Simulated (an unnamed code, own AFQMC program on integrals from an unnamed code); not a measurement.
**TiC₂H₆ClO₂ (quartet): quantum Monte Carlo beside coupled cluster as a fragment species, def2-SVP**

How near does AFQMC come to the top of the ladder for TiC₂H₆ClO₂ (quartet)?

Method: def2-SVP, frozen cores; program: unnamed code, Gaussian basis, and an in-house AFQMC program on its integrals; all values are calculated.

To be run: CCSD(T) on UHF; PBE (unrestricted); r2SCAN (unrestricted); PBE0 (unrestricted); B3LYP (unrestricted); wB97M-V (unrestricted); B2PLYP (unrestricted); Phaseless AFQMC, CISD trial on UHF; Phaseless AFQMC, single-determinant trial on UHF.

9 further runs of the same task are left out: 2 that didn't finish, 7 set aside as unsound or not needed.

**1. What is computed**

The geometry is a PBE0/def2-SVP stationary point (not a proven minimum).

12 atoms, charge 0, spin multiplicity 4.

Atoms are counted from 1 here; the program's logs count them from 0.

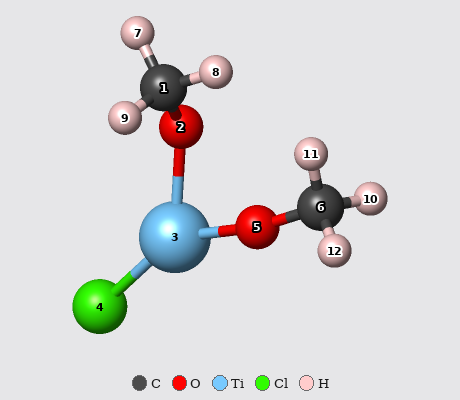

The structure; carbon dark grey, oxygen red, titanium blue, chlorine green, hydrogen pink; atoms are numbered from 1 in the order of the file.

**2. CCSD(T) on UHF**

File in.yaml:

```yaml
crystal:
  periodic: [false, false, false]
  atoms:
    - {symbol: C, position_ang: [0.353490, -1.603548, 1.099085]}
    - {symbol: O, position_ang: [-0.728315, -0.861344, 0.711599]}
    - {symbol: Ti, position_ang: [-1.486524, -0.362245, -1.091992]}
    - {symbol: Cl, position_ang: [-3.311480, -0.970138, -2.283752]}
    - {symbol: O, position_ang: [0.105821, 0.662764, -0.855969]}
    - {symbol: C, position_ang: [1.129513, 1.453160, -0.422528]}
    - {symbol: H, position_ang: [0.071842, -2.202064, 1.989914]}
    - {symbol: H, position_ang: [1.172704, -0.939256, 1.447999]}
    - {symbol: H, position_ang: [0.746396, -2.281638, 0.319325]}
    - {symbol: H, position_ang: [0.781051, 2.403586, 0.022091]}
    - {symbol: H, position_ang: [1.741832, 0.923607, 0.339785]}
    - {symbol: H, position_ang: [1.824367, 1.684017, -1.255057]}
basis:
  gaussian: {orbitals: def2-SVP}
magnetization: {spin_polarized: true, initial_magnetization: 3}
correlation: {method: ccsd_t, electrons: outside_noble_gas, hamiltonian_folder: ham}
```

Launch:

```console
> dft run in.yaml --threads 1 --pin off --events-out ev --progress --plain --max-ram 24576MiB --backend cuda --devices 0, --max-vram 18GiB
```

The program printed, shortened:

```text
Functional definition: HF
  name "HF"
  cite "Fock, Z. Phys. 61, 126 (1930) doi:10.1007/BF01340294"
  parent pbe
[...]
1371 factors; integrals over basis functions are off by at most 1.2e-3 eV
[...]
mean field -41810.76848980 eV, -1536.5174016433 hartree, gradient 2.7e-6 eV, S^2 3.767637; 14 other end points of the search recorded, 0 dependent functions left out
determinant -41810.76848980 eV, -1536.5174016433 hartree, with singles and doubles -41834.70386574 eV, -1537.3970104850 hartree
determinant -41810.21186896 eV, -1536.4969462048 hartree, with singles and doubles -41834.60220480 eV, -1537.3932745147 hartree
determinant -41810.21179603 eV, -1536.4969435248 hartree, with singles and doubles -41834.62341516 eV, -1537.3940539809 hartree
determinant -41810.19956966 eV, -1536.4964942139 hartree, with singles and doubles -41834.04084857 eV, -1537.3726450535 hartree
determinant -41809.95463223 eV, -1536.4874929293 hartree, with singles and doubles -41833.63487327 eV, -1537.3577257365 hartree
determinant -41809.44530394 eV, -1536.4687754598 hartree, with singles and doubles -41833.11506251 eV, -1537.3386230434 hartree
determinant -41810.76848980 eV, -1536.5174016433 hartree, with singles and doubles -41834.75803901 eV, -1537.3990013162 hartree
determinant -41810.21186896 eV, -1536.4969462048 hartree, with singles and doubles -41834.69125352 eV, -1537.3965469947 hartree
determinant -41810.21179603 eV, -1536.4969435248 hartree, with singles and doubles -41834.70008055 eV, -1537.3968713819 hartree
18 core orbitals not correlated: weight in the atoms' cores, before any rotation towards them, 0.990 or more for the frozen orbitals, at most 0.006 for the correlated occupied ones
reference -41810.76848980 eV, -1536.5174016433 hartree; 20, 17 occupied and 97, 100 virtual orbitals, 1371 factors
second order -21.95396341 eV of doubles, -0.00000000 eV of singles
cycle   1  -23.98955075 eV  change   -1.5e-6 eV  update   7.5e-6
perturbative correction -0.69003988 eV, -0.0253584980 hartree
Total energy: -41835.44808043 eV, -1537.4243598705 hartree
```

It took 24 s on 1 × NVIDIA H100 80GB HBM3 with 1 thread of AMD EPYC 7R13 (Zen 3), shared host; peak host memory 3.2 GiB.

From the report: ⟨S²⟩ of the determinant 3.768 (pure quartet: 3.75); correlation -24.6796 eV; T1 0.041; largest double amplitude 0.02.

This run also writes the integrals to the folder ham.

**3. PBE (unrestricted)**

in.yaml, as its differences from that of step 2:

```diff
@@ -18,2 +18,3 @@
 magnetization: {spin_polarized: true, initial_magnetization: 3}
-correlation: {method: ccsd_t, electrons: outside_noble_gas, hamiltonian_folder: ham}
+hamiltonian: {xc: {name: PBE}}
+output: {orbitals: {seedname: orbitals}}
```

Launch:

```console
> dft run in.yaml --threads 1 --pin off --events-out ev --progress --plain --max-ram 8192MiB --backend cpu
```

The program printed, shortened:

```text
Functional definition: PBE
  name "PBE"
  cite "Perdew, Burke & Ernzerhof, Phys. Rev. Lett. 77, 3865 (1996) doi:10.1103/PhysRevLett.77.3865"
  parent pbe
[...]
1525 factors; their error is unknown
[...]
mean field -41874.25192402 eV, -1538.8503748204 hartree, gradient 1.3e-5 eV, S^2 3.756653; 10 other end points of the search recorded, 0 dependent functions left out
reference -41874.25200326 eV, -1538.8503777325 hartree; 38, 35 occupied and 97, 100 virtual orbitals, 1525 factors
Total energy: -41874.25200326 eV, -1538.8503777325 hartree
```

Wall time 35 s (1 thread of AMD EPYC 7R13 (Zen 3), shared host); peak memory 3.2 GiB.

From the report: ⟨S²⟩ of the determinant 3.757 (pure quartet: 3.75).

**4. r2SCAN (unrestricted)**

in.yaml, as its differences from that of step 3:

```diff
@@ -18,3 +18,2 @@
 magnetization: {spin_polarized: true, initial_magnetization: 3}
-hamiltonian: {xc: {name: PBE}}
-output: {orbitals: {seedname: orbitals}}
+hamiltonian: {xc: {name: r2SCAN}}
```

Launched as before.

The program printed, shortened:

```text
Functional definition: r2SCAN
  name "r2SCAN"
  cite "Furness, Kaplan, Ning, Perdew & Sun, J. Phys. Chem. Lett. 11, 8208 (2020) doi:10.1021/acs.jpclett.0c02405"
  cite "Furness, Kaplan, Ning, Perdew & Sun, J. Phys. Chem. Lett. 11, 9248 (2020) doi:10.1021/acs.jpclett.0c03077"
  parent r2scan
[...]
1525 factors; their error is unknown
[...]
mean field -41887.98668695 eV, -1539.3551180483 hartree, gradient 1.1e-5 eV, S^2 3.761225; 10 other end points of the search recorded, 0 dependent functions left out
reference -41887.98672731 eV, -1539.3551195314 hartree; 38, 35 occupied and 97, 100 virtual orbitals, 1525 factors
Total energy: -41887.98672731 eV, -1539.3551195314 hartree
```

Wall time 82 s (1 thread of AMD EPYC 7R13 (Zen 3), shared host); peak memory 3.2 GiB.

From the report: ⟨S²⟩ of the determinant 3.761 (pure quartet: 3.75).

**5. PBE0 (unrestricted)**

in.yaml, as its differences from that of step 4:

```diff
@@ -18,2 +18,3 @@
 magnetization: {spin_polarized: true, initial_magnetization: 3}
-hamiltonian: {xc: {name: r2SCAN}}
+hamiltonian: {xc: {name: PBE0}}
+output: {orbitals: {seedname: orbitals}}
```

Launched as before.

The program printed, shortened:

```text
Functional definition: PBE0
  name "PBE0"
  cite "Adamo & Barone, J. Chem. Phys. 110, 6158 (1999) doi:10.1063/1.478522"
  cite "Perdew, Burke & Ernzerhof, Phys. Rev. Lett. 77, 3865 (1996) doi:10.1103/PhysRevLett.77.3865"
  parent pbe
[...]
1371 factors; integrals over basis functions are off by at most 1.2e-3 eV
[...]
mean field -41876.11140402 eV, -1538.9187094501 hartree, gradient 1.3e-5 eV, S^2 3.762006; 6 other end points of the search recorded, 0 dependent functions left out
reference -41876.11146103 eV, -1538.9187115452 hartree; 38, 35 occupied and 97, 100 virtual orbitals, 1371 factors
Total energy: -41876.11146103 eV, -1538.9187115452 hartree
```

Run time: 48 s. Hardware: 1 thread of AMD EPYC 7R13 (Zen 3), shared host; peak memory 3.3 GiB.

From the report: ⟨S²⟩ of the determinant 3.762 (pure quartet: 3.75).

**6. B3LYP (unrestricted)**

in.yaml, as its differences from that of step 5:

```diff
@@ -18,3 +18,2 @@
 magnetization: {spin_polarized: true, initial_magnetization: 3}
-hamiltonian: {xc: {name: PBE0}}
-output: {orbitals: {seedname: orbitals}}
+hamiltonian: {xc: {name: B3LYP}}
```

The command is unchanged.

The program printed, shortened:

```text
Functional definition: B3LYP
  name "B3LYP"
  cite "Stephens, Devlin, Chabalowski & Frisch, J. Phys. Chem. 98, 11623 (1994) doi:10.1021/j100096a001"
  cite "Becke, Phys. Rev. A 38, 3098 (1988) doi:10.1103/PhysRevA.38.3098"
  cite "Lee, Yang & Parr, Phys. Rev. B 37, 785 (1988) doi:10.1103/PhysRevB.37.785"
  cite "Vosko, Wilk & Nusair, Can. J. Phys. 58, 1200 (1980) doi:10.1139/p80-159"
[...]
1371 factors; integrals over basis functions are off by at most 1.2e-3 eV
[...]
mean field -41893.64953836 eV, -1539.5632239992 hartree, gradient 1.1e-5 eV, S^2 3.760031; 6 other end points of the search recorded, 0 dependent functions left out
reference -41893.64986832 eV, -1539.5632361249 hartree; 38, 35 occupied and 97, 100 virtual orbitals, 1371 factors
Total energy: -41893.64986832 eV, -1539.5632361249 hartree
```

It took 41 s on 1 thread of AMD EPYC 7R13 (Zen 3), shared host; peak memory 3.3 GiB.

From the report: ⟨S²⟩ of the determinant 3.760 (pure quartet: 3.75).

**7. wB97M-V (unrestricted)**

in.yaml, as its differences from that of step 6:

```diff
@@ -18,2 +18,3 @@
 magnetization: {spin_polarized: true, initial_magnetization: 3}
-hamiltonian: {xc: {name: B3LYP}}
+hamiltonian: {xc: {name: wB97M-V}}
+output: {orbitals: {seedname: orbitals}}
```

Same command.

The program printed, shortened:

```text
Functional definition: wB97M-V
  name "wB97M-V"
  cite "Mardirossian & Head-Gordon, J. Chem. Phys. 144, 214110 (2016) doi:10.1063/1.4952647"
  cite "Becke, J. Chem. Phys. 107, 8554 (1997) doi:10.1063/1.475007"
  cite "Vydrov & Van Voorhis, J. Chem. Phys. 133, 244103 (2010) doi:10.1063/1.3521275"
  # Of w^i u^j: cxij and so on, Table III.
[...]
  gx(w, u) = 1 - cx + cx01*u + cx10*w
  gss(w, u) = css00 + css04*u^4 + css10*w + css20*w^2 + css43*w^4*u^3
  gos(w, u) = cos00 + cos10*w + (cos20 + cos21*u)*w^2 + (cos60 + cos61*u)*w^6
[...]
      + integral(e_c_pw_mod_opposite_spin*gos(b97_w_opposite, b97_u_opposite)) + vv10(b, c)
1371 factors; integrals over basis functions are off by at most 1.2e-3 eV
314 factors; integrals over basis functions are off by at most 1.0e-4 eV
[...]
mean field -41887.65051029 eV, -1539.3427637838 hartree, gradient 7.6e-6 eV, S^2 3.759940; 6 other end points of the search recorded, 0 dependent functions left out
reference -41887.65059807 eV, -1539.3427670097 hartree; 38, 35 occupied and 97, 100 virtual orbitals, 1371 factors
Total energy: -41887.65059807 eV, -1539.3427670097 hartree
```

Wall time 3.5 min (1 thread of AMD EPYC 7R13 (Zen 3), shared host); peak memory 3.3 GiB.

From the report: ⟨S²⟩ of the determinant 3.760 (pure quartet: 3.75).

**8. B2PLYP (unrestricted)**

in.yaml, as its differences from that of step 7:

```diff
@@ -18,3 +18,3 @@
 magnetization: {spin_polarized: true, initial_magnetization: 3}
-hamiltonian: {xc: {name: wB97M-V}}
-output: {orbitals: {seedname: orbitals}}
+hamiltonian: {xc: {name: B2PLYP}}
+correlation: {electrons: outside_noble_gas}
```

The command is unchanged.

The program printed, shortened:

```text
Functional definition: B2PLYP
  name "B2PLYP"
  cite "Grimme, J. Chem. Phys. 124, 034108 (2006) doi:10.1063/1.2148954"
  cite "Becke, Phys. Rev. A 38, 3098 (1988) doi:10.1103/PhysRevA.38.3098"
  cite "Lee, Yang & Parr, Phys. Rev. B 37, 785 (1988) doi:10.1103/PhysRevB.37.785"
[...]
1371 factors; integrals over basis functions are off by at most 1.2e-3 eV
[...]
mean field -41867.74771492 eV, -1538.6113495447 hartree, gradient 7.2e-6 eV, S^2 3.768670; 6 other end points of the search recorded, 0 dependent functions left out
18 core orbitals not correlated: weight in the atoms' cores, before any rotation towards them, 0.992 or more for the frozen orbitals, at most 0.004 for the correlated occupied ones
reference -41867.74792247 eV, -1538.6113571721 hartree; 20, 17 occupied and 97, 100 virtual orbitals, 1371 factors
second order -28.12293501 eV of doubles, -0.00000000 eV of singles
Total energy: -41875.34111493 eV, -1538.8904018480 hartree
```

It took 62 s on 1 thread of AMD EPYC 7R13 (Zen 3), shared host; peak memory 3.3 GiB.

From the report: ⟨S²⟩ of the determinant 3.769 (pure quartet: 3.75).

**9. Phaseless AFQMC, CISD trial on UHF**

It reads the integrals that the CCSD(T) run on this determinant wrote.

Launch:

```console
> afqmc ham --method phaseless --trial cisd --walkers 500 --populations 10 --least-time 60 --time-step 0.005 --steps-per-block 50 --equilibration-blocks 40 --max-blocks 4000 --target-error 0.00036 --factor-cut 1e-05 --start spin_pure --seed 2218 --release-times 0.2,0.4,0.6 --release-step 0.02 --release-every 5 --taylor-order 6
```

The program printed:

```text
orbitals 117  electrons 20 17  factors 1023 of 1371
reference energy -1536.51740164 Eh
CCSD correlation -0.88160022 Eh in 34 cycles, weight of the determinant in the CISD state 0.6848
energy of the start -1537.398302 Eh
 block  time / (1/Eh)  mean weight  energy / Eh
     1     0.250  1.0006  -1537.356003
     2     0.500  0.9987  -1537.376899
     3     0.750  0.9987  -1537.401479
     4     1.000  0.9987  -1537.408928
     5     1.250  0.9997  -1537.409825
     6     1.500  1.0002  -1537.408505
     7     1.750  1.0001  -1537.414861
     8     2.000  0.9984  -1537.417021
     9     2.250  0.9999  -1537.426063
    10     2.500  1.0006  -1537.431224
    13     3.250  0.9998  -1537.431823
    19     4.750  0.9983  -1537.418018
    25     6.250  1.0006  -1537.418012
    31     7.750  0.9994  -1537.417924
    37     9.250  0.9998  -1537.419911
    43    10.750  0.9999  -1537.436681
    49    12.250  0.9996  -1537.433223
    55    13.750  0.9985  -1537.438953
    61    15.250  0.9983  -1537.431222
    67    16.750  1.0004  -1537.426531
    73    18.250  1.0026  -1537.427059
    79    19.750  1.0008  -1537.436174
    85    21.250  0.9985  -1537.436685
    91    22.750  0.9998  -1537.435496
    97    24.250  0.9999  -1537.415491
   103    25.750  1.0000  -1537.431940
   109    27.250  1.0009  -1537.423984
   115    28.750  0.9994  -1537.432647
   121    30.250  0.9985  -1537.425269
   127    31.750  1.0001  -1537.432814
   133    33.250  0.9975  -1537.443094
   139    34.750  0.9997  -1537.439590
   145    36.250  1.0008  -1537.427479
   151    37.750  0.9998  -1537.434783
   157    39.250  0.9995  -1537.423816
   163    40.750  0.9995  -1537.424689
   169    42.250  0.9990  -1537.415326
   175    43.750  1.0001  -1537.417372
   181    45.250  1.0000  -1537.428774
   187    46.750  1.0003  -1537.405017
   193    48.250  1.0005  -1537.429028
   199    49.750  0.9984  -1537.422143
   205    51.250  1.0012  -1537.434870
   211    52.750  1.0000  -1537.430048
   217    54.250  1.0011  -1537.424642
   223    55.750  1.0000  -1537.420599
   229    57.250  1.0003  -1537.422747
   235    58.750  0.9997  -1537.437077
   241    60.250  1.0010  -1537.429311
   247    61.750  0.9998  -1537.426346
   253    63.250  1.0002  -1537.436153
error from the spread of 10 populations
released: time / (1/Eh)  energy / Eh  error  mean overlap
  0.20  -1537.429030  0.000699  1.0039
  0.40  -1537.429412  0.001432  0.9960
  0.60  -1537.428508  0.001748  0.9991
energy -1537.427903 +/- 0.000775 Eh
```

Energy -41835.5445 ± 0.0211 eV. Caveats: constraint bias not in the error; error above the target.

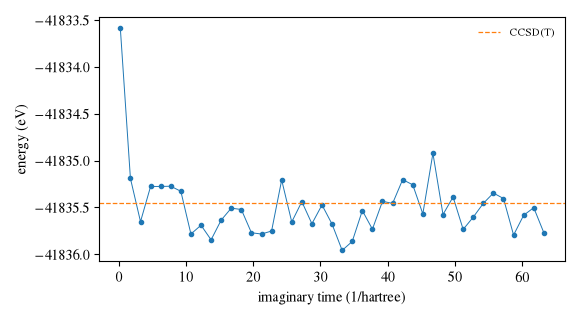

Block energies along the walk.

**10. Phaseless AFQMC, single-determinant trial on UHF**

It reads the integrals that the CCSD(T) run on this determinant wrote.

Launch:

```console
> afqmc ham --method phaseless --trial hf --walkers 500 --populations 10 --least-time 40 --time-step 0.005 --steps-per-block 20 --equilibration-blocks 160 --max-blocks 4000 --target-error 0.0018000000000000002 --factor-cut 1e-05 --start spin_pure --seed 8296 --taylor-order 6
```

The program printed:

```text
orbitals 117  electrons 20 17  factors 1023 of 1371
reference energy -1536.51740164 Eh
CCSD correlation -0.88160022 Eh in 34 cycles, weight of the determinant in the CISD state 0.6848
energy of the start -1536.517773 Eh
 block  time / (1/Eh)  mean weight  energy / Eh
     1     0.100  1.0041  -1536.769092
     2     0.200  1.0061  -1536.942827
     3     0.300  1.0066  -1537.067355
     4     0.400  1.0048  -1537.160224
     5     0.500  1.0073  -1537.212927
     6     0.600  1.0035  -1537.255423
     7     0.700  1.0032  -1537.271625
     8     0.800  1.0015  -1537.280105
     9     0.900  1.0021  -1537.301225
    10     1.000  1.0014  -1537.315032
    13     1.300  1.0002  -1537.381499
    25     2.500  1.0010  -1537.403605
    37     3.700  1.0004  -1537.422300
    49     4.900  1.0003  -1537.405555
    61     6.100  1.0001  -1537.450003
    73     7.300  0.9988  -1537.403978
    85     8.500  0.9991  -1537.417493
    97     9.700  0.9984  -1537.427960
   109    10.900  1.0012  -1537.435683
   121    12.100  1.0013  -1537.465276
   133    13.300  0.9996  -1537.445542
   145    14.500  0.9992  -1537.453740
   157    15.700  1.0024  -1537.466434
   169    16.900  0.9986  -1537.427591
   181    18.100  0.9980  -1537.461676
   193    19.300  0.9997  -1537.446866
   205    20.500  0.9985  -1537.441079
   217    21.700  0.9999  -1537.447332
   229    22.900  0.9974  -1537.453112
   241    24.100  0.9989  -1537.424381
   253    25.300  0.9980  -1537.427723
   265    26.500  1.0000  -1537.465952
   277    27.700  0.9992  -1537.459746
   289    28.900  1.0010  -1537.425964
   301    30.100  0.9982  -1537.417090
   313    31.300  1.0001  -1537.437705
   325    32.500  1.0013  -1537.448149
   337    33.700  0.9986  -1537.417892
   349    34.900  1.0009  -1537.422688
   361    36.100  0.9997  -1537.430033
   373    37.300  1.0009  -1537.456460
   385    38.500  0.9982  -1537.459702
   397    39.700  1.0003  -1537.432042
   409    40.900  0.9975  -1537.459212
   421    42.100  0.9996  -1537.452631
   433    43.300  1.0005  -1537.453343
   445    44.500  0.9996  -1537.448053
   457    45.700  1.0023  -1537.450285
   469    46.900  1.0005  -1537.435441
error from the spread of 10 populations
energy -1537.442657 +/- 0.001598 Eh
```

Hardware: 1 × NVIDIA H100 80GB HBM3 with 2 threads of AMD EPYC 7R13 (Zen 3), shared host.

Energy -41835.9460 ± 0.0435 eV. Caveats: constraint bias not in the error.

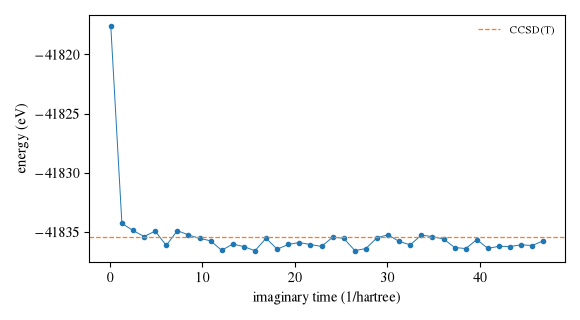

Block energies along the walk.

**11. AFQMC on the ladder**

On the UHF determinant, counted from CCSD(T) (a yardstick, not exact):

```csv
level,energy (eV),from CCSD(T) (meV),statistical error (meV)
HF,-41810.7685,+24679.6,
MP2,-41832.7225,+2725.6,
CCSD,-41834.7580,+690.0,
CCSD(T),-41835.4481,0.0,
"Phaseless AFQMC, CISD trial, step 0.005, 500 walkers",-41835.5445,-96.4,21.1
"Phaseless AFQMC, single-determinant trial, step 0.005, 500 walkers",-41835.9460,-497.9,43.5
```

The functionals' totals stand on their own zeros and serve differences with other points: PBE -41874.252 eV; r2SCAN -41887.987 eV; PBE0 -41876.111 eV; B3LYP -41893.650 eV; wB97M-V -41887.651 eV; B2PLYP -41875.341 eV.

**12. Outcome**

| quantity | value |
| --- | --- |
| Phaseless AFQMC, CISD trial on UHF from CCSD(T) | -96.4 ± 21.1 meV |
| Phaseless AFQMC, single-determinant trial on UHF from CCSD(T) | -497.9 ± 43.5 meV |

What this shows: On UHF the phaseless walk with the CISD trial lies -96.4 meV from CCSD(T), 5 times its error bar. A single-determinant trial moves the result by -401.5 meV. Error bars are statistical and leave out the constraint, the time step and what remains of the start.
